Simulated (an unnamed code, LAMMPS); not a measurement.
# Local environments in liquid aqueous FeCl2 at 298 K (168 atoms)

Density of this cell: 1.10 g/cm³. The cell holds 168 atoms: 55 O, 110 H, 1 Fe and 2 Cl. Its edges and angles: a = 11.886 Å, b = 11.886 Å, c = 11.886 Å, α = 90.0°, β = 90.0°, γ = 90.0°. 55 H2O, 1 Fe2+, 2 Cl- placed at random, at 1.1 g/cm³; overlaps pushed apart, then 10 ps at 398 K with divalent ions of Li, Roberts, Chakravorty and Merz (J. Chem. Theory Comput. 9, 2733 (2013)); Joung-Cheatham ions (J. Phys. Chem. B 112, 9020 (2008)); SPC/E water (Berendsen, Grigera and Straatsma, J. Phys. Chem. 91, 6269 (1987)). Snapshot after 20 ps at 298 K and fixed volume.

Computed with the unnamed code: Kohn-Sham DFT, PBE, PAW (set soft_2), plane waves; cutoff 420 eV, Γ point, gaussian smearing of 0.05 eV, spin polarised, started with a moment on one atom, ending at 4.0 μB in the cell. Geometry: the geometry as built.

The whole cell was solved; only parts of it are printed.

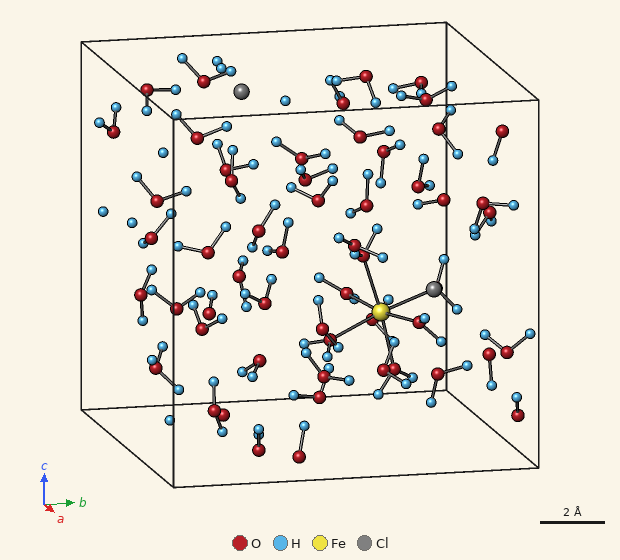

The whole cell (oxygen red, hydrogen blue, iron yellow, chlorine grey). Bonds to atoms that aren't drawn are left out.

The surroundings of O1, which bears the longest force, nearest first, numbered as they follow in the input and with coordinates relative to it.

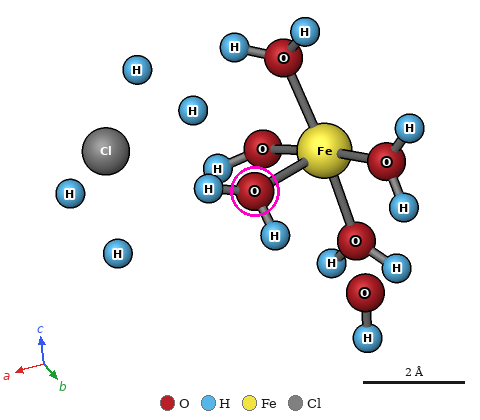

The atoms of the table, within 3.8 Å (arrows a, b, c point along x, y, z); some may hide others; the central atom is ringed.

| atom | x | y | z | distance (Å) | bonds | Löwdin charge (e) | moment (μB) | Fx | Fy | Fz (eV/Å) |
| --- | --- | --- | --- | --- | --- | --- | --- | --- | --- | --- |
| O1 | 0.00 | 0.00 | 0.00 | 0.00 | 3 | -0.68 | 0.02 | 1.95 | 1.11 | -0.76 |
| H2 | -0.07 | 0.73 | -0.68 | 1.00 | 1 | 0.42 | 0.00 | 0.28 | -0.27 | 0.71 |
| H3 | 0.94 | -0.06 | 0.33 | 1.00 | 1 | 0.39 | 0.01 | -0.89 | 0.08 | -0.25 |
| Fe166 | -1.82 | -0.78 | -0.01 | 1.99 | 6 | 1.26 | 3.31 | -0.80 | 0.32 | 0.84 |
| O67 | -2.43 | 1.17 | 0.53 | 2.75 | 3 | -0.69 | 0.02 | -0.59 | 0.70 | 0.43 |
| O145 | -1.42 | -1.47 | 1.92 | 2.80 | 3 | -0.70 | 0.02 | 0.28 | -0.27 | 1.01 |
| O115 | -2.11 | -0.28 | -1.94 | 2.88 | 3 | -0.70 | 0.02 | -0.17 | 0.22 | -1.34 |
| O37 | -1.16 | -2.60 | -0.68 | 2.93 | 3 | -0.72 | 0.01 | 0.27 | -1.43 | -0.51 |
| H146 | -0.58 | -1.95 | 2.18 | 2.98 | 1 | 0.39 | 0.00 | -0.73 | 0.38 | 0.00 |
| H68 | -2.46 | 1.85 | -0.20 | 3.08 | 1 | 0.39 | 0.00 | 0.24 | -0.45 | 0.76 |
| H39 | -0.28 | -2.92 | -1.02 | 3.10 | 1 | 0.38 | 0.00 | -0.47 | 0.35 | 0.16 |
| O154 | -1.20 | 2.58 | -1.42 | 3.18 | 2 | -0.72 | 0.00 | -0.09 | 0.15 | -0.06 |
| H116 | -1.75 | -0.89 | -2.65 | 3.30 | 1 | 0.39 | 0.00 | -0.17 | 0.73 | 0.37 |
| H147 | -1.75 | -0.93 | 2.70 | 3.35 | 1 | 0.39 | 0.00 | 0.50 | -0.07 | -0.30 |
| H143 | 1.64 | -1.60 | 2.52 | 3.40 | 1 | 0.35 | 0.00 | 0.07 | -0.82 | 0.25 |
| Cl167 | 2.94 | -0.26 | 1.70 | 3.41 | 0 | -0.51 | 0.00 | -0.40 | 0.22 | 0.06 |
| H69 | -2.87 | 1.53 | 1.35 | 3.52 | 1 | 0.39 | 0.00 | 0.18 | -0.28 | -1.05 |
| H117 | -2.64 | 0.45 | -2.37 | 3.58 | 1 | 0.39 | 0.00 | 0.19 | -0.36 | 0.42 |
| H128 | 3.46 | 1.27 | 0.26 | 3.69 | 1 | 0.37 | 0.00 | 0.86 | 0.64 | 0.08 |
| H35 | 3.31 | -1.65 | 0.14 | 3.70 | 1 | 0.37 | 0.00 | 0.70 | 0.28 | -0.48 |
| H27 | 1.59 | 1.42 | 3.08 | 3.75 | 1 | 0.38 | 0.00 | -0.84 | 0.59 | 0.49 |
| H155 | -1.12 | 2.65 | -2.42 | 3.75 | 1 | 0.38 | 0.00 | -0.10 | 0.62 | 0.70 |

The column of bonds counts only the pairs H-O within 1.21 Å, O-Fe within 2.52 Å; other neighbours, such as metal atoms beside each other in a compound, aren't counted, and periodic images can show an atom twice.

The surroundings of Fe166, the only Fe atom, nearest first, numbered as they follow in the input and with coordinates relative to it.

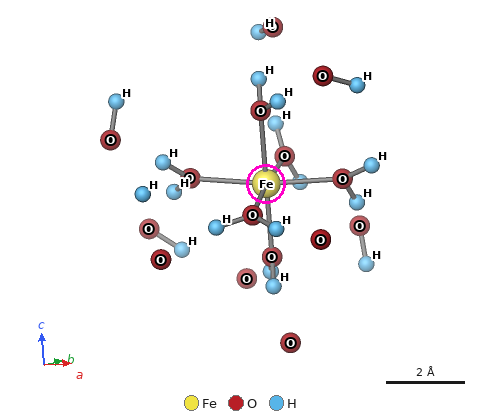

The atoms of the table, within 4.4 Å (arrows a, b, c point along x, y, z); some may hide others; the central atom is ringed.

| atom | x | y | z | distance (Å) | bonds | Löwdin charge (e) | moment (μB) | Fx | Fy | Fz (eV/Å) |
| --- | --- | --- | --- | --- | --- | --- | --- | --- | --- | --- |
| Fe166 | 0.00 | 0.00 | 0.00 | 0.00 | 6 | 1.26 | 3.31 | -0.80 | 0.32 | 0.84 |
| O1 | 1.82 | 0.78 | 0.01 | 1.99 | 3 | -0.68 | 0.02 | 1.95 | 1.11 | -0.76 |
| O49 | -1.88 | -0.64 | 0.24 | 2.00 | 3 | -0.72 | 0.02 | -0.54 | 0.47 | -0.78 |
| O115 | -0.29 | 0.50 | -1.93 | 2.02 | 3 | -0.70 | 0.02 | -0.17 | 0.22 | -1.34 |
| O37 | 0.66 | -1.82 | -0.67 | 2.05 | 3 | -0.72 | 0.01 | 0.27 | -1.43 | -0.51 |
| O145 | 0.41 | -0.68 | 1.93 | 2.09 | 3 | -0.70 | 0.02 | 0.28 | -0.27 | 1.01 |
| O67 | -0.61 | 1.95 | 0.54 | 2.11 | 3 | -0.69 | 0.02 | -0.59 | 0.70 | 0.43 |
| H2 | 1.75 | 1.52 | -0.67 | 2.41 | 1 | 0.42 | 0.00 | 0.28 | -0.27 | 0.71 |
| H116 | 0.07 | -0.10 | -2.64 | 2.64 | 1 | 0.39 | 0.00 | -0.17 | 0.73 | 0.37 |
| H38 | -0.05 | -2.49 | -0.91 | 2.65 | 1 | 0.38 | 0.00 | 0.51 | 0.63 | 0.07 |
| H51 | -2.69 | -0.19 | -0.14 | 2.70 | 1 | 0.39 | 0.00 | 0.57 | -0.30 | 0.41 |
| H50 | -2.16 | -1.46 | 0.73 | 2.71 | 1 | 0.39 | 0.00 | -0.55 | 0.35 | -0.20 |
| H147 | 0.08 | -0.14 | 2.71 | 2.71 | 1 | 0.39 | 0.00 | 0.50 | -0.07 | -0.30 |
| H68 | -0.63 | 2.64 | -0.19 | 2.72 | 1 | 0.39 | 0.00 | 0.24 | -0.45 | 0.76 |
| H146 | 1.25 | -1.16 | 2.19 | 2.78 | 1 | 0.39 | 0.00 | -0.73 | 0.38 | 0.00 |
| H117 | -0.82 | 1.23 | -2.36 | 2.79 | 1 | 0.39 | 0.00 | 0.19 | -0.36 | 0.42 |
| H39 | 1.55 | -2.13 | -1.01 | 2.82 | 1 | 0.38 | 0.00 | -0.47 | 0.35 | 0.16 |
| H3 | 2.77 | 0.73 | 0.34 | 2.88 | 1 | 0.39 | 0.01 | -0.89 | 0.08 | -0.25 |
| H69 | -1.05 | 2.32 | 1.36 | 2.88 | 1 | 0.39 | 0.00 | 0.18 | -0.28 | -1.05 |
| O154 | 0.63 | 3.37 | -1.41 | 3.70 | 2 | -0.72 | 0.00 | -0.09 | 0.15 | -0.06 |
| H53 | -3.46 | 1.24 | -1.74 | 4.07 | 1 | 0.39 | 0.00 | -0.45 | 0.40 | 0.45 |
| O130 | -0.28 | 1.28 | 3.92 | 4.14 | 2 | -0.74 | 0.00 | 0.28 | -0.42 | 0.40 |
| O58 | -1.03 | -3.69 | -1.60 | 4.15 | 2 | -0.66 | 0.00 | 0.75 | -0.45 | 0.11 |
| O118 | -3.10 | -2.43 | 1.42 | 4.18 | 2 | -0.64 | 0.00 | -0.83 | -0.46 | 1.08 |
| O19 | 0.84 | -0.70 | -4.06 | 4.21 | 2 | -0.66 | 0.00 | -0.79 | -0.85 | -0.18 |
| H155 | 0.71 | 3.43 | -2.41 | 4.25 | 1 | 0.38 | 0.00 | -0.10 | 0.62 | 0.70 |
| H63 | -1.20 | -4.08 | 0.13 | 4.25 | 1 | 0.37 | 0.00 | -0.45 | -0.09 | 0.79 |
| O112 | -2.31 | 2.43 | -2.62 | 4.26 | 2 | -0.69 | 0.00 | 0.01 | -0.20 | -0.21 |
| O52 | -4.11 | 0.76 | -1.15 | 4.33 | 2 | -0.72 | 0.00 | 0.36 | -0.67 | -0.09 |
| H131 | -1.09 | 1.86 | 3.76 | 4.33 | 1 | 0.38 | 0.00 | 0.54 | -0.20 | 0.31 |
| O157 | 3.21 | -2.66 | -1.27 | 4.36 | 2 | -0.65 | 0.00 | 0.15 | -0.18 | 0.52 |
| H143 | 3.46 | -0.81 | 2.53 | 4.36 | 1 | 0.35 | 0.00 | 0.07 | -0.82 | 0.25 |
| O142 | 2.94 | -1.60 | 2.85 | 4.40 | 2 | -0.70 | 0.00 | 0.10 | 0.15 | 0.29 |
| H120 | -2.94 | -2.28 | 2.39 | 4.42 | 1 | 0.39 | 0.00 | -0.18 | -0.02 | -0.69 |

The column of bonds counts only the pairs H-O within 1.21 Å, O-Fe within 2.52 Å; other neighbours, such as metal atoms beside each other in a compound, aren't counted, and periodic images can show an atom twice.

Local excerpt of 34 atoms (numbers count through the whole input) about O88, picked at random; x, y, z are measured from there.

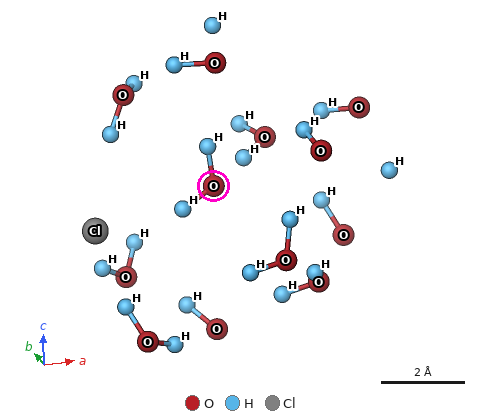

The atoms of the table, within 4.3 Å (arrows a, b, c point along x, y, z); some may hide others; the central atom is ringed.

| atom | x | y | z | distance (Å) | bonds | Löwdin charge (e) | moment (μB) | Fx | Fy | Fz (eV/Å) |
| --- | --- | --- | --- | --- | --- | --- | --- | --- | --- | --- |
| O88 | 0.00 | 0.00 | 0.00 | 0.00 | 2 | -0.69 | 0.00 | 0.06 | -0.10 | 0.81 |
| H89 | -0.11 | 0.07 | 0.99 | 1.00 | 1 | 0.39 | 0.00 | -0.50 | -0.40 | -1.17 |
| H90 | -0.86 | -0.30 | -0.41 | 1.00 | 1 | 0.38 | 0.00 | 0.63 | 0.53 | 0.78 |
| H81 | 1.09 | 1.40 | 0.20 | 1.78 | 1 | 0.39 | 0.00 | 0.21 | 0.57 | -0.13 |
| O79 | 1.80 | 2.06 | 0.46 | 2.77 | 2 | -0.67 | 0.00 | -0.70 | 0.50 | -0.03 |
| H111 | -2.27 | 1.09 | 1.22 | 2.80 | 1 | 0.38 | 0.00 | 0.54 | 0.35 | 0.89 |
| H141 | 1.91 | -1.58 | 1.69 | 3.00 | 1 | 0.41 | 0.00 | 0.46 | -1.22 | -0.14 |
| H120 | 1.19 | -2.85 | -0.14 | 3.09 | 1 | 0.39 | 0.00 | -0.18 | -0.02 | -0.69 |
| Cl167 | -2.99 | -0.06 | -0.82 | 3.10 | 0 | -0.51 | 0.00 | -0.40 | 0.22 | 0.06 |
| O109 | -1.88 | 1.26 | 2.12 | 3.10 | 2 | -0.68 | 0.00 | 0.05 | 0.22 | -0.67 |
| H51 | 1.44 | -0.76 | -2.67 | 3.12 | 1 | 0.39 | 0.00 | 0.57 | -0.30 | 0.41 |
| H80 | 1.38 | 2.96 | 0.58 | 3.32 | 1 | 0.39 | 0.00 | 0.47 | -0.97 | -0.34 |
| H110 | -1.40 | 2.14 | 2.11 | 3.32 | 1 | 0.40 | 0.00 | -0.38 | -0.56 | -0.06 |
| H54 | -0.55 | 0.85 | -3.20 | 3.35 | 1 | 0.39 | 0.00 | 0.22 | 0.12 | -0.46 |
| H50 | 1.96 | -2.04 | -1.80 | 3.36 | 1 | 0.39 | 0.00 | -0.55 | 0.35 | -0.20 |
| O118 | 1.03 | -3.00 | -1.12 | 3.37 | 2 | -0.64 | 0.00 | -0.83 | -0.46 | 1.08 |
| O163 | -0.05 | -0.75 | 3.34 | 3.42 | 2 | -0.66 | 0.00 | -0.89 | -0.12 | 0.08 |
| O49 | 2.24 | -1.22 | -2.30 | 3.43 | 3 | -0.72 | 0.02 | -0.54 | 0.47 | -0.78 |
| H119 | 0.07 | -3.25 | -1.26 | 3.48 | 1 | 0.38 | 0.00 | 0.47 | 0.05 | 0.38 |
| H131 | 3.04 | 1.28 | 1.23 | 3.52 | 1 | 0.38 | 0.00 | 0.54 | -0.20 | 0.31 |
| H164 | -1.04 | -0.62 | 3.35 | 3.56 | 1 | 0.39 | 0.00 | 1.43 | -0.56 | 0.10 |
| O139 | 2.09 | -2.53 | 1.41 | 3.57 | 2 | -0.67 | 0.00 | -0.11 | 0.46 | 0.71 |
| H129 | -1.38 | 2.67 | -2.06 | 3.64 | 1 | 0.40 | 0.00 | -0.89 | -0.40 | -0.05 |
| H128 | -2.48 | 1.48 | -2.26 | 3.66 | 1 | 0.37 | 0.00 | 0.86 | 0.64 | 0.08 |
| O52 | 0.02 | 0.18 | -3.68 | 3.68 | 2 | -0.72 | 0.00 | 0.36 | -0.67 | -0.09 |
| H69 | 3.08 | 1.74 | -1.17 | 3.73 | 1 | 0.39 | 0.00 | 0.18 | -0.28 | -1.05 |
| O127 | -1.76 | 2.02 | -2.71 | 3.81 | 2 | -0.67 | 0.00 | 0.04 | -0.08 | -0.05 |
| H35 | -2.62 | -1.44 | -2.38 | 3.82 | 1 | 0.37 | 0.00 | 0.70 | 0.28 | -0.48 |
| H66 | 0.28 | 0.80 | 3.80 | 3.90 | 1 | 0.38 | 0.00 | 0.88 | -0.10 | -0.02 |
| H36 | -1.41 | -1.36 | -3.47 | 3.99 | 1 | 0.41 | 0.00 | -0.81 | -0.06 | 0.44 |
| O130 | 3.84 | 0.71 | 1.39 | 4.15 | 2 | -0.74 | 0.00 | 0.28 | -0.42 | 0.40 |
| H147 | 4.20 | -0.72 | 0.18 | 4.27 | 1 | 0.39 | 0.00 | 0.50 | -0.07 | -0.30 |
| O67 | 3.52 | 1.37 | -1.99 | 4.27 | 3 | -0.69 | 0.02 | -0.59 | 0.70 | 0.43 |
| O34 | -2.21 | -1.89 | -3.17 | 4.30 | 2 | -0.68 | 0.00 | 0.17 | -0.15 | -0.02 |

The column of bonds counts only the pairs H-O within 1.21 Å, O-Fe within 2.52 Å; other neighbours, such as metal atoms beside each other in a compound, aren't counted, and periodic images can show an atom twice.

Neighbours are counted within 1.21 Å (H-O), 2.52 Å (O-Fe).

Length of the force by element and coordination:

| element | coordination | atoms | mean length of the force (eV/Å) | spread | least | most |
| --- | --- | --- | --- | --- | --- | --- |
| Cl | all | 2 | 0.379 | 0.0792 | 0.300 | 0.458 |
| Fe | all | 1 | 1.20 | 0 | 1.20 | 1.20 |
| H | all | 110 | 0.907 | 0.263 | 0.317 | 1.56 |
| O | all | 55 | 0.768 | 0.420 | 0.0829 | 2.37 |
| O | 2 | 49 | 0.691 | 0.339 | 0.0829 | 1.46 |
| O | 3 | 6 | 1.40 | 0.471 | 1.01 | 2.37 |

Löwdin charges by element and coordination (they lack the spilled electrons, 0.029 e an atom on average):

| element | coordination | atoms | mean charge (e) | spread | least | most |
| --- | --- | --- | --- | --- | --- | --- |
| Cl | all | 2 | -0.518 | 0.0113 | -0.529 | -0.507 |
| Fe | all | 1 | 1.26 | 0 | 1.26 | 1.26 |
| H | all | 110 | 0.387 | 0.0116 | 0.355 | 0.425 |
| O | all | 55 | -0.69 | 0.024 | -0.743 | -0.639 |
| O | 2 | 49 | -0.689 | 0.0248 | -0.743 | -0.639 |
| O | 3 | 6 | -0.701 | 0.0123 | -0.717 | -0.683 |

In the spin-polarised runs the search for a state of lower energy was switched off. The force components of 0.53 eV/Å r.m.s. hold both thermal displacement and the mismatch between the potential that made the cell and DFT, above all in bond lengths inside molecules. The network of contacts between molecules at the start is that of the classical potential that made the cell, and needn't be the one that DFT or experiment would give. The run was spin polarised, started with a moment on one atom, ending at 4.0 μB in the cell; that starting order needn't be the real material's, and it bears on forces, charges and levels. The functional has no dispersion term, which matters for the binding between molecules or layers. The density was typed from a rule of thumb and may lie off the real one at this temperature. Without a Hubbard term or exact exchange, open shells on Fe are likely too delocalised. Only the Γ point is sampled, in a cell whose shortest periodic width is 12 Å. The Löwdin charges lack the electrons that the projection spills, 0.029 e an atom on average.

Run time: 3.4 min on 8 threads of Arm Neoverse V2, shared host (unnamed code, SCF and DOS, PBE, spin-polarised, FeH110Cl2O55, 168 atoms, k-mesh 1×1×1, cutoff 420 eV).

[Hosts, paths, dates, database ids (printed as entryN), source tags and the programs' standing remarks are cut or masked in the printed files.]
